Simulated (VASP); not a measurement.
# Electronic density of states of YNi₂Si₂

YNi₂Si₂ (space group I4/mmm, No. 139), with a = 3.951 Å and c = 9.468 Å. An r²SCAN calculation by VASP (8 × 8 × 8 k-points). The cell was relaxed with r²SCAN. Zero is the Fermi level.

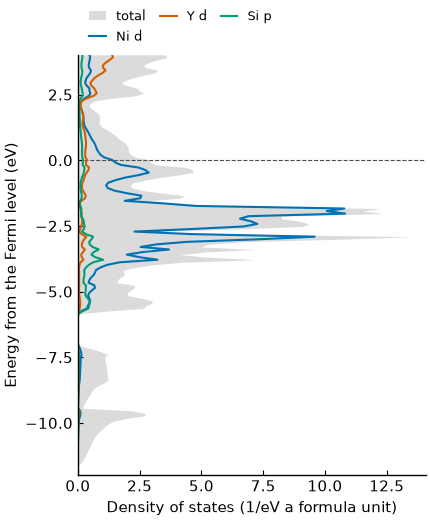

At the Fermi level there are 2.9 states per eV and formula unit. From about −5.8 eV up to zero the filled states follow one another without a break and hold 27 electrons a formula unit; taken together they are mostly Ni d (about 60 %). The next group, from −11.5 to −7.1 eV, holds 4 electrons: mainly Si s (about 35 %). The run's other 8 electrons a formula unit lie deeper. The run allowed for magnetic moments and ended with none. The curves by orbital and the shares of the total count only what lies inside spheres round the atoms; the rest lies between them.

Run time: 60 s on 8 MPI ranks of Intel Xeon 6975P-C (Granite Rapids), shared host (VASP, SCF and DOS, r2SCAN, spin-polarised, YSi2Ni2, 5 atoms, k-mesh 8×8×8, cutoff 400 eV).
